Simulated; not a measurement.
# Band structure of ZrC, by element

ZrC (space group Fm3̄m, No. 225), a = 4.730 Å. An r²SCAN calculation by the program (a plane-wave cutoff of 500 eV and 14 × 14 × 14 k-points). The size of the dots shows how much of each state lies on each element, as shares of the weight projected on atoms.

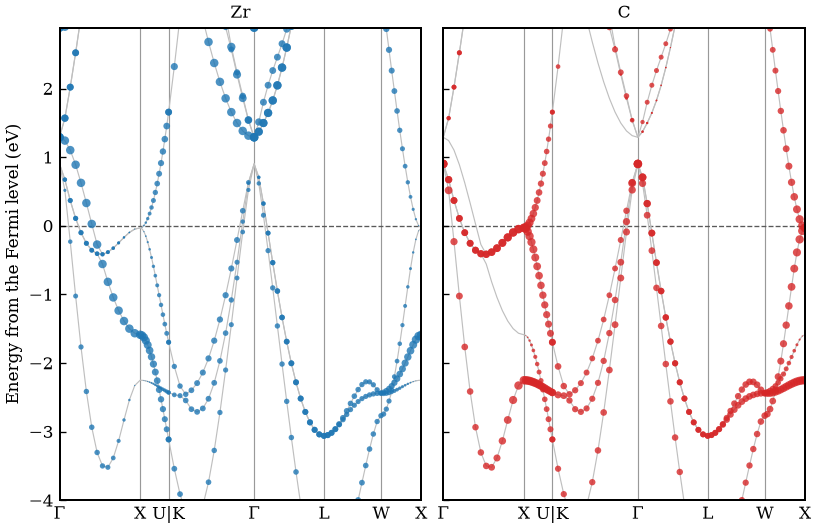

Within 0.3 eV of the Fermi level the states on these lines have 80 % of their weight on C and 20 % on Zr.

Measured cost: 7.3 s on 2 threads of Arm Neoverse V2, shared host (SCF, bands and DOS, r2SCAN, ZrC, 2 atoms, k-mesh 14×14×14, cutoff 500 eV, dense mesh 24×24×24).
